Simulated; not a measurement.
# MnWO₄: which moments are parallel?

MnWO₄, monoclinic, space group P2/c (No. 13). Collinear spins, PBEsol+U. Red arrows stand for moments up, blue ones for moments down; the arrows' direction in space is only a way to draw them. Other atoms are drawn small. Thin lines mark a cell that repeats in the calculation.

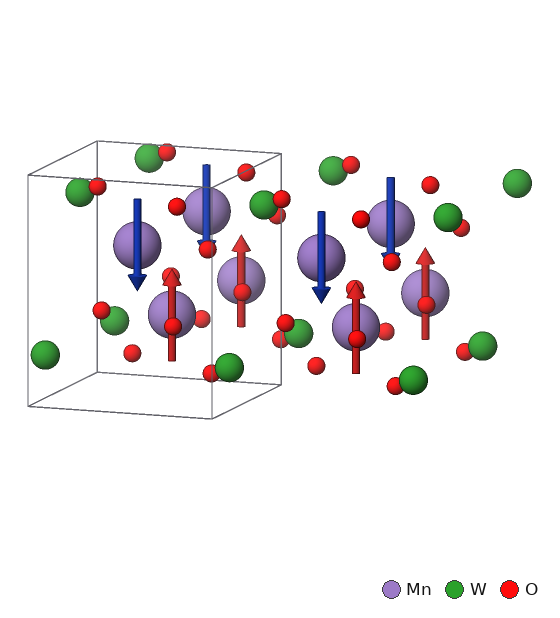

The Mn atoms carry 4.12 μB each, as the program attributes them to the atoms. Counted once each, as many moments point up as down, so the order is antiferromagnetic; the picture shows some atoms more than once. Seen from any one Mn atom, both Mn at 3.29 Å are antiparallel; both Mn at 4.38 Å are antiparallel; both Mn at 4.82 Å are parallel. One run doesn't tell whether another order has a lower energy.

Run time: 31 s on 8 threads of Arm Neoverse V2, shared host (SCF, PBEsol+U, spin-polarised, MnWO4, 12 atoms, k-mesh 6×6×6, cutoff 420 eV).
